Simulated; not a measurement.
# Phonon branches of Si

Si in the cubic space group Fd3̄m, a = 5.402 Å. Frequencies computed with LDA from displaced atoms in supercells that cover a 6 × 6 × 6 mesh of wavevectors (a plane-wave cutoff of 420 eV and 12 × 12 × 12 k-points for the unit cell), at the computed lattice constants.

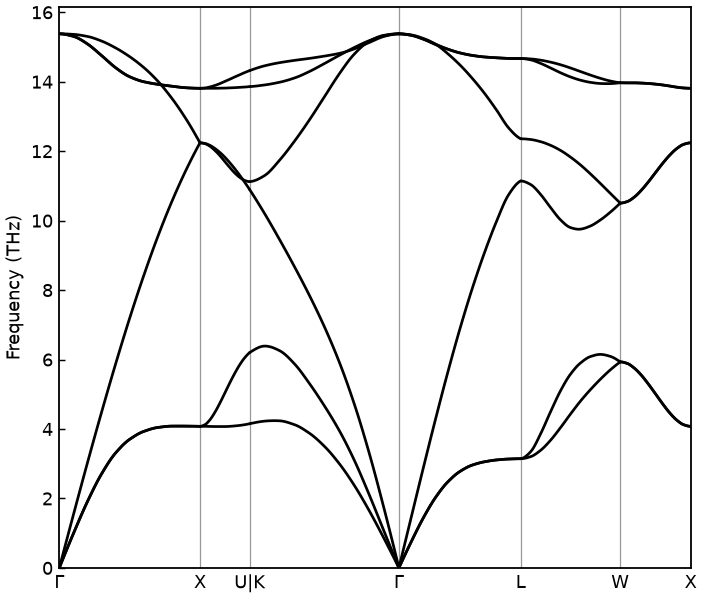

**What do the slopes of the acoustic branches at Γ tell?** The slopes of the acoustic branches next to Γ give speeds of sound towards X of 5.3 km/s for the two transverse waves and 8.2 km/s for the longitudinal one.

**Which of the acoustic branches coincide along a line from Γ?** Along Γ–X, for example, the two lowest branches coincide: they are the transverse acoustic pair, which reaches 4.08 THz at X.

**How many atoms does the primitive cell hold, judging by the number of branches?** Two: there are 6 branches, three for each atom.

**What is the highest frequency on the path, in THz and in meV?** 15.38 THz, which is 63.6 meV.

The crystal structure behind this run, an ordinary form of Si, was measured under non-ambient conditions.

Measured cost: 49 min on 8 threads of Arm Neoverse V1, shared host (finite-displacement phonons and thermal conductivity, LDA, Si, 2 atoms in the unit cell, k-mesh 12×12×12, cutoff 420 eV, q-mesh 6×6×6, third-order supercell 3×3×3, dense mesh 19×19×19).
